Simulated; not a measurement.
# CuBiPbS3 (Aikinite): how G0W0 depends on its starting point

Aim: G0W0 for CuBiPbS3 (Aikinite) on several starting functionals, at one mesh, band count and screening cutoff.

Main program and level: unnamed code; G0W0 on several functionals, plane waves, PAW.

In doubt: one-shot GW on d or f shells is unsure, so the values of those runs are not to be relied on.

### 1. Starting point

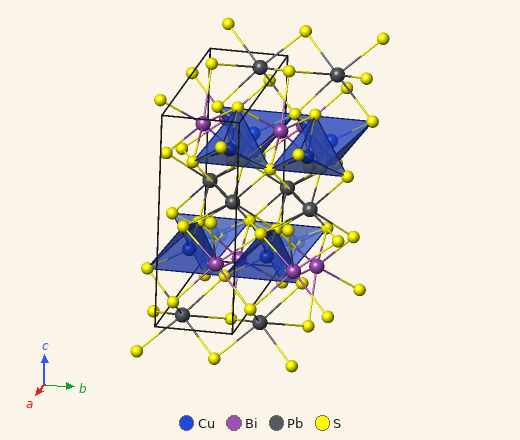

The starting structure, seen from a free direction (copper blue, bismuth purple, lead dark grey, sulfur yellow). 1×2×1 cells are drawn. Some periodic images of atoms are drawn too.

The cell and positions come from the Crystallography Open Database and are kept as given unless a step says otherwise. Spin-orbit coupling is left out unless a step names it. The default PAW set here is soft_2. Its files were made with PBE.

### 2. G0W0 on LDA

Now the one-shot GW correction: screening in the RPA, then the self-energy of the levels asked for.

This step: G0W0 on LDA, plane waves, PAW.

The input, input.yaml:

```yaml
crystal:
  lattice:
    - [11.638, 0.0, 0.0]
    - [0.0, 4.039, 0.0]
    - [0.0, 0.0, 11.319]
  atoms:
    - { symbol: Cu, position: [0.2338, 0.25, 0.2085] }
    - { symbol: Cu, position: [0.2662, 0.75, 0.7085] }
    - { symbol: Cu, position: [0.7338, 0.25, 0.2915] }
    - { symbol: Cu, position: [0.7662, 0.75, 0.7915] }
    - { symbol: Bi, position: [0.0189, 0.25, 0.6827] }
    - { symbol: Bi, position: [0.4811, 0.75, 0.1827] }
    - { symbol: Bi, position: [0.5189, 0.25, 0.8173] }
    - { symbol: Bi, position: [0.9811, 0.75, 0.3173] }
    - { symbol: Pb, position: [0.8329, 0.25, 0.0105] }
    - { symbol: Pb, position: [0.6671, 0.75, 0.5105] }
    - { symbol: Pb, position: [0.3329, 0.25, 0.4895] }
    - { symbol: Pb, position: [0.1671, 0.75, 0.9895] }
    - { symbol: S, position: [0.716, 0.25, 0.6986] }
    - { symbol: S, position: [0.784, 0.75, 0.1986] }
    - { symbol: S, position: [0.216, 0.25, 0.8014] }
    - { symbol: S, position: [0.284, 0.75, 0.3014] }
    - { symbol: S, position: [0.0467, 0.25, 0.14] }
    - { symbol: S, position: [0.4533, 0.75, 0.64] }
    - { symbol: S, position: [0.5467, 0.25, 0.36] }
    - { symbol: S, position: [0.9533, 0.75, 0.86] }
    - { symbol: S, position: [0.3775, 0.25, 0.0559] }
    - { symbol: S, position: [0.1225, 0.75, 0.5559] }
    - { symbol: S, position: [0.8775, 0.25, 0.4441] }
    - { symbol: S, position: [0.6225, 0.75, 0.9441] }
kpoints:
  mp_grid: { grid: [2, 4, 2] }
hamiltonian:
  xc: lda
scf:
  occupations: { method: fixed }
gw:
  n_empty_bands: 647
  ecut_chi: 66
  qp_bands: [v2, c2]
  qp_kpoints: band_edges
  screening: { model: contour_deformation }
```

Started as:

```console
> dft run input.yaml --threads 32 --pin off --max-ram 129024MiB --backend cuda --events-out ev --progress --plain --runs-dir out --devices 1 --max-vram 157GiB  # rebuilt from the run's record
```

Numbers of over 12 decimals in the logs are rounded to 6 here.

Output:

```text
GPUs: using 1 of 1 available (devices: 1).
Engine: dft, aarch64-unknown-linux-gnu
Pseudopotentials: kind: paw
Pseudopotential: Cu, paw, valence charge 19, recommended cutoff 420 eV (normal), Cu.paw
Pseudopotential: Bi, paw, valence charge 15, recommended cutoff 420 eV (normal), Bi.paw
Pseudopotential: Pb, paw, valence charge 14, recommended cutoff 420 eV (normal), Pb.paw
Pseudopotential: S, paw, valence charge 6, recommended cutoff 420 eV (normal), S.paw
Functional definition: SPW92
  exchange = slater_x
  correlation = pw_c
device memory: the entry about to start is reckoned to put 16.3 GiB on a device that reports 182.5 GiB free (of which the cap on the GPU budget leaves the run 157.0 GiB)
GPU FFT provider: cuFFT
GPU libraries: cuBLAS 13.8.1, cuFFT 12.4.0, cuSOLVER 12.3.2
GPU matrix products: emulated (plane waves: as basis.precision tells), large ones in fixed point in workspaces of 1.00 GiB
Crystal: 24 atoms, lattice volume = 532.060 Å³
Basis set: ecut = 420 eV, 10407 PW (Γ)
Bands: 159, of which v1, the nominal top of the filled ones, is band 132 counted from 1 (131 counted from 0)
Symmetry: 8 space group operations
Space group: Pnma (ITA 62), of the structure as read, at distance tolerance 8.1e-5 Å
k-points: 12 of 16
Non-local potential: Cu, projectors of the file, l = 0: 3, l = 1: 2, l = 2: 3, l = 3: 1
Non-local potential: Bi, projectors of the file, l = 0: 2, l = 1: 2, l = 2: 2, l = 3: 2
Non-local potential: Pb, projectors of the file, l = 0: 2, l = 1: 2, l = 2: 2, l = 3: 2
Non-local potential: S, projectors of the file, l = 0: 2, l = 1: 2, l = 2: 2
PAW form: soft (Blöchl's): semilocal exchange-correlation on the pseudo side does not see the compensation charge
PAW frozen core: Cu, regenerated for the run's functional, and the local potential with it (the file was generated under x = pbe(κ = 0.804, μ = 0.219515), c = pbe(β = 0.066725))
PAW frozen core: Bi, regenerated for the run's functional, and the local potential with it (the file was generated under x = pbe(κ = 0.804, μ = 0.219515), c = pbe(β = 0.066725))
PAW frozen core: Pb, regenerated for the run's functional, and the local potential with it (the file was generated under x = pbe(κ = 0.804, μ = 0.219515), c = pbe(β = 0.066725))
PAW frozen core: S, regenerated for the run's functional, and the local potential with it (the file was generated under x = pbe(κ = 0.804, μ = 0.219515), c = pbe(β = 0.066725))
PAW one-centre angular grid: Cu, 590 points (default); XC on 64 Gauss nodes
PAW one-centre angular grid: Bi, 590 points (default); XC on 64 Gauss nodes
PAW one-centre angular grid: Pb, 590 points (default); XC on 64 Gauss nodes
PAW one-centre angular grid: S, 110 points (default); XC on 64 Gauss nodes
Initial density: superposition of atomic densities (neutral atoms: chi_scale 0, normalization atom), corrected by the library's trained network
Initial wavefunctions: pseudopotential atomic-orbital guess
GPU buffer pool allocated for 172800 grid points (all kernels)
GPU transforms: local potential and band sums: pruned to the plane-wave sphere, on 80×27×75
Functional: x = slater, c = lda
SCF iter   1: F=—  HF=-131419.219345 eV  |F-HF|=—  |Δ(HF+E_count)|=         —  Δρ=8.74e-3  dr2=3.69e-1  ethr=1.77e-3  ⟨swp⟩=4.9  Hψ=6121  notcnv=0  defer=277
preconditioner: auto → Resta (q_TF=auto, 2.428 Å⁻¹)  ε∞=4.5  [insulator: Δε(μ)=0.515 eV  Ē_g=13.130 eV  n_scr=134 (ndim 8)  ℏωp=24.5 eV  f_vac=0.016  ε∞_Penn≈4.5]
SCF iter   2: F=—  HF=-131419.168631 eV  |F-HF|=—  |Δ(HF+E_count)|=   5.07e-2  Δρ=7.02e-3  dr2=2.18e-1  ethr=1.40e-4  ⟨swp⟩=2.0  Hψ=3764  notcnv=0  defer=292
SCF iter   3: F=—  HF=-131419.136422 eV  |F-HF|=—  |Δ(HF+E_count)|=   3.22e-2  Δρ=4.88e-3  dr2=7.64e-2  ethr=8.25e-5  ⟨swp⟩=2.0  Hψ=3258  notcnv=0  defer=292
SCF iter   4: F=—  HF=-131419.122911 eV  |F-HF|=—  |Δ(HF+E_count)|=   1.35e-2  Δρ=2.23e-3  dr2=1.68e-2  ethr=2.89e-5  ⟨swp⟩=2.0  Hψ=2313  notcnv=0  defer=296
SCF iter   5: F=—  HF=-131419.119336 eV  |F-HF|=—  |Δ(HF+E_count)|=   3.57e-3  Δρ=5.79e-4  dr2=1.16e-3  ethr=6.37e-6  ⟨swp⟩=2.0  Hψ=2134  notcnv=0  defer=296
SCF iter   6: F=—  HF=-131419.119090 eV  |F-HF|=—  |Δ(HF+E_count)|=   2.46e-4  Δρ=5.43e-5  dr2=1.98e-5  ethr=4.39e-7  ⟨swp⟩=2.0  Hψ=2285  notcnv=0  defer=236
SCF iter   7: F=—  HF=-131419.119090 eV  |F-HF|=—  |Δ(HF+E_count)|=   4.92e-8  Δρ=2.80e-5  dr2=4.03e-6  ethr=7.51e-9  ⟨swp⟩=2.0  Hψ=2511  notcnv=0  defer=236
SCF iter   8: F=—  HF=-131419.119090 eV  |F-HF|=—  |Δ(HF+E_count)|=   1.33e-7  Δρ=4.31e-6  dr2=1.79e-7  ethr=1.53e-9  ⟨swp⟩=2.0  Hψ=2173  notcnv=0  defer=236
SCF iter   9: F=-131419.119090 eV  HF=-131419.119090 eV  |F-HF|=7.48e-8  |Δ(HF+E_count)|=   4.44e-8  Δρ=4.46e-6  dr2=9.41e-8  ethr=3.79e-11  ⟨swp⟩=11.5  Hψ=8638  notcnv=0
SCF 1 converged in 9 iterations: F = -131419.119090 eV  dr2 = 9.41e-8
  greatest PAW one-centre occupation: 1.000 electrons in one spin orbital (limit 2), on the Cu atom at site 2 (counted from 0), in its partial waves of l = 0
device memory: the entry about to start is reckoned to put 18.7 GiB (of the 20.1 GiB reckoned in all, the device holds 1.4 GiB already) on a device that reports 181.1 GiB free (of which the cap on the GPU budget leaves the run 155.6 GiB)
NSCF: frozen V_eff on 12 k-points
the band table was solved once the SCF had ended and its energy, with any forces and stress, was formed, with the checks that follow a solve (7182 applications of the Hamiltonian). They found nothing against the state; the energy, forces and stress were not computed again (output.eigenvalues in the input reference)
device memory: the entry about to start is reckoned to put 29.5 GiB on a device that reports 182.5 GiB free (of which the cap on the GPU budget leaves the run 157.0 GiB)
NSCF: frozen V_eff on 12 k-points
G₀W₀ screening: q 1/12
[... further progress lines ...]
SCF converged after 9 iterations
Free energy (F): -131419.119090 eV
Harris-Foulkes:  -131419.119090 eV  (|F-HF|=7.48e-8)
Internal energy: -131419.119090 eV  (E = F + TS)
E sigma→0 (E₀):  -131419.119090 eV
Fermi energy:    9.023047 eV
--- Per-component energies (eV) ---
  E_band       = -2491.971639
  E_kinetic    = 4841.527404
  E_local      = -36015.288328  (includes V_loc(G=0)·N_el)
  E_nonlocal   = 5641.625254
  E_hartree    = 15037.107886
  E_xc         = -2990.180059
  E_vxc        = -2626.855688  (∫ρ·V_xc dr)
  E_paw        = -95034.982638  (= ΣΔE_a)
  E_vpaw       = -4407.255516  (= ΣTr[D̂ρ^β])
  E_aug_tail   = -0.001071  (compensation charges beyond the density's cutoff)
  E_ewald      = -22902.234155
  E_core_change = 3.306617  (= ΣΔE_core)
  E_smearing   = -0.000000  (= −TS)
  E_closure    = -0.000000  (closes the sum)
  Σ components = -131419.119090   (vs F -131419.119090, Δ=0.00e0)
--- Band table (eV; the first three rows and the last of 12) ---
[... rows of the band table ...]
--- G₀W₀: contour deformation, 8 samples at zero and on the imaginary axis and 1 off it, 16 q-points, 647 empty bands' worth ---
  eigenvalues of the whole cell's RPA ε∞ on this k-mesh (on a slab, of 1 + 4πα/V) = 16.7106, 17.5683, 17.9580; static W/v taken at q = 0 is 0.057057
  bands read: the sum over 779 bands ends inside a degenerate multiplet in 10 slots, whose members it reads at an even weight; the widest, k=10: bands 777 to 780 (counted from 1) at 3/4 each
  gw.qp_kpoints: band_edges: 10 of 12 stored k-points solved, in 1 pass; an edge of the gap read off the rows below is read off those points alone
    valence top: of the k-points left out ik 10 came nearest to being solved in a further pass, in band 132 (counted from 1, as in the quasiparticle table): it holds the edge there only if its correction is more favourable than any solved in that band by at least 0.587 eV; those differ by 0.087 eV
    conduction bottom: of the k-points left out ik 4 came nearest to being solved in a further pass, in band 134 (counted from 1, as in the quasiparticle table): it holds the edge there only if its correction is more favourable than any solved in that band by at least 0.726 eV; those differ by 0.148 eV
    ik  band        ε_KS         Σx   Σc(E_QP)       V_xc       Z   E_QP_lin       E_QP  E_QP is
     0   131      8.8182   -27.2123     3.5915   -23.6583  0.7071     8.8556     8.8556  root
     0   132      8.8243   -27.9216     3.9055   -24.0261  0.7012     8.8343     8.8343  root
     0   133      9.8570   -10.3726    -3.1184   -14.0490  0.7718    10.4235    10.4150  root
     0   134      9.9571   -14.3186    -2.1766   -16.9366  0.7558    10.4023    10.3986  root
     1   131      9.0230   -28.0931     3.8325   -24.2777  0.7064     9.0401     9.0401  root
     1   132      9.0230   -28.0931     3.8325   -24.2777  0.7064     9.0401     9.0401  root
     1   133      9.7092   -10.6117    -2.8782   -13.9893  0.7707    10.2144    10.2086  root
     1   134      9.7092   -10.6117    -2.8782   -13.9893  0.7707    10.2144    10.2086  root
     2   131      8.4743   -28.9390     4.2989   -24.6316  0.6926     8.4658     8.4658  root
     2   132      8.5812   -30.8076     4.6696   -26.1075  0.6887     8.5507     8.5508  root
     2   133      9.6183   -10.2362    -2.9535   -13.6845  0.7732    10.1187    10.1132  root
     2   134     10.3284   -11.2369    -3.0743   -14.9010  0.7657    10.9291    10.9183  root
     3   131      8.6104   -27.7984     3.9641   -23.8513  0.7002     8.6273     8.6273  root
     3   132      8.6104   -27.7984     3.9641   -23.8513  0.7002     8.6273     8.6273  root
     3   133     10.2762   -11.0576    -3.0188   -14.6090  0.7646    10.8166    10.8088  root
     3   134     10.2762   -11.0576    -3.0188   -14.6090  0.7646    10.8166    10.8088  root
     5   131      8.3134   -28.2564     4.3107   -23.9200  0.6904     8.2876     8.2877  root
     5   132      8.3134   -28.2564     4.3107   -23.9200  0.6904     8.2876     8.2877  root
     5   133     10.0193   -10.7597    -3.0489   -14.3479  0.7697    10.5658    10.5585  root
     5   134     10.0193   -10.7597    -3.0489   -14.3479  0.7697    10.5658    10.5585  root
     6   131      8.8656   -27.0944     3.5741   -23.5646  0.7072     8.9099     8.9100  root
     6   132      8.8656   -27.0944     3.5741   -23.5646  0.7072     8.9099     8.9100  root
     6   133     10.0928   -12.2111    -2.7503   -15.4900  0.7634    10.6287    10.6214  root
     6   134     10.0928   -12.2111    -2.7503   -15.4900  0.7634    10.6287    10.6214  root
[...]
9   131      8.5636   -27.4989     3.9345   -23.5805  0.6996     8.5797     8.5797  root
     9   132      8.5636   -27.4989     3.9345   -23.5805  0.6996     8.5797     8.5797  root
     9   133     10.6168   -10.3565    -3.2172   -14.1252  0.7624    11.1777    11.1683  root
     9   134     10.6168   -10.3565    -3.2172   -14.1252  0.7624    11.1777    11.1683  root
    11   131      8.2481   -30.6413     4.8545   -25.7443  0.6797     8.2056     8.2057  root
    11   132      8.2481   -30.6413     4.8545   -25.7443  0.6797     8.2056     8.2057  root
    11   133     10.5297   -10.4361    -3.2172   -14.1856  0.7634    11.0702    11.0621  root
    11   134     10.5297   -10.4361    -3.2172   -14.1856  0.7634    11.0702    11.0621  root
```

It took 37 s on 1 × NVIDIA GB200 with 32 threads of Arm Neoverse V2, shared host; peak memory 4.5 GiB.

In the SCF lines HF is the Harris–Foulkes energy and dr2 the Hartree energy of the density residual, in eV; the loop may stop once dr2 is under the threshold and the program's other checks hold. Hψ counts applications of the Hamiltonian.

This step gave:

```yaml
bands_summed: 779
rpa_eps_infinity_on_this_mesh_eigenvalues: 16.71, 17.57, 17.96
plane_waves_in_the_screening_matrix: 649
q_points_in_the_mesh: 16
g0w0_gap_on_the_mesh: 1.073 eV
k_of_the_valence_top: 0, 0, -0.5
k_of_the_conduction_bottom: 0, 0.25, 0
starting_gap_on_the_mesh: 0.5953 eV
z_at_the_valence_top: 0.7064
z_at_the_conduction_bottom: 0.7732
least_direct_g0w0_gap_on_the_computed_points: 1.168 eV
```

The gap on the mesh goes from 0.60 eV to 1.07 eV, a correction of +0.48 eV. Between the two edge states, bare exchange in place of the xc potential would open the gap by 7.26 eV, and correlation takes back 6.79 eV.

### 3. G0W0 on r2SCAN

The same correction from a different start measures what one shot leaves open.

This step: G0W0 on r2SCAN, plane waves, PAW.

input.yaml: that of step 2 with these lines changed.

```diff
@@ -33,3 +33,3 @@
 hamiltonian:
-  xc: lda
+  xc: r2scan
 scf:
```

Output:

```text
GPUs: using 1 of 1 available (devices: 1).
[...]
Crystal: 24 atoms, lattice volume = 532.060 Å³
Basis set: ecut = 500 eV, 13537 PW (Γ), exchange–correlation on 360×120×360 points (64 copies of the dense FFT grid, shifted against one another)
Bands: 159, of which v1, the nominal top of the filled ones, is band 132 counted from 1 (131 counted from 0)
Symmetry: 8 space group operations
[...]
k-points: 12 of 16
[...]
SCF iter   1: F=—  HF=-134733.307823 eV  |F-HF|=—  |Δ(HF+E_count)|=         —  Δρ=1.97e-2  dr2=1.41e0  dr2_τ=6.61e-2  ethr=1.77e-3  ⟨swp⟩=5.0  Hψ=6147  notcnv=0  defer=280
[...]
SCF iter   7: F=—  HF=-134733.245553 eV  |F-HF|=—  |Δ(HF+E_count)|=   9.28e-6  Δρ=1.03e-4  dr2=4.39e-5  dr2_τ=1.91e-7  ethr=3.00e-8  ⟨swp⟩=2.3  Hψ=2442  notcnv=0  defer=241
[...]
SCF 1 converged in 9 iterations: F = -134733.245553 eV  dr2 = 7.56e-8
[...]
SCF converged after 9 iterations
[...]
band pass: the eigensolver left bands unlocked in 1 slot; of largest residual, k=4: 1 band unlocked, the lowest band 783 (counted from 1), max residual 9.21e-4 eV over all its bands; `*` marks the rows of those k-points, and any row can be off: every row's sums read bands of every k-point
[...]
0   131      9.0690   -29.9820     4.3943   -25.6010  0.7056     9.0823     9.0823  root
     0   132      9.1040   -29.0769     4.0462   -25.0327  0.7123     9.1060     9.1060  root
     0   133     10.4234   -13.6085    -2.2476   -16.0976  0.7707    10.6657    10.6650  root
     0   134     10.4355    -9.9469    -3.1347   -13.3074  0.7853    10.6620    10.6612  root
     1   131      9.2613   -29.9320     4.2730   -25.6832  0.7114     9.2854     9.2855  root
     1   132      9.2613   -29.9320     4.2730   -25.6832  0.7114     9.2854     9.2855  root
     1   133     10.2240   -10.1164    -2.9228   -13.2513  0.7850    10.4368    10.4362  root
     1   134     10.2240   -10.1164    -2.9228   -13.2513  0.7850    10.4368    10.4362  root
[...]
11   131      8.4939   -32.9650     5.3701   -27.5775  0.6815     8.4764     8.4764  root
    11   132      8.4939   -32.9650     5.3701   -27.5775  0.6815     8.4764     8.4764  root
    11   133     11.0509   -10.0947    -3.1574   -13.5108  0.7783    11.3107    11.3095  root
    11   134     11.0509   -10.0947    -3.1574   -13.5108  0.7783    11.3107    11.3095  root
```

The job ended after 41 s (1 × NVIDIA GB200 with 32 threads; peak memory 7.8 GiB).

This step gave:

* bands summed: 779
* RPA ε∞ on this mesh (eigenvalues): 12.09, 13.21, 13.52
* plane waves in the screening matrix: 649
* q-points in the mesh: 16
* G0W0 gap on the mesh: 1.046 eV
* k of the valence top: 0, 0, -0.5
* k of the conduction bottom: 0, 0.25, 0
* starting gap on the mesh: 0.8586 eV
* Z at the valence top: 0.7114
* Z at the conduction bottom: 0.7859
* least direct G0W0 gap on the computed points: 1.151 eV

Against the run with 2×4×2 mesh, 647 empty bands, screening to 66 eV on LDA, the gap moves by −0.03 eV, while the start moved by +0.26 eV.

(Part 1 of 2 ends here.)

[Paths, hosts, dates, memory and timing lines, banners, echoed tables and standing remarks are left out of the program output.]

[Logs are printed without paths, hosts, clocks, repeated set-up lines and the standing remarks that a program may print on its own settings, such as how far it seeks lower states.]

[Runs of the session that timed out or met a known fault of the program may be left out.]

[Cells called generated may have been cut or substituted from an entry of the Crystallography Open Database or the Materials Project.]

[Hosts, paths, dates, database ids (printed as entryN), source tags and the programs' standing remarks are cut or masked in the printed files.]
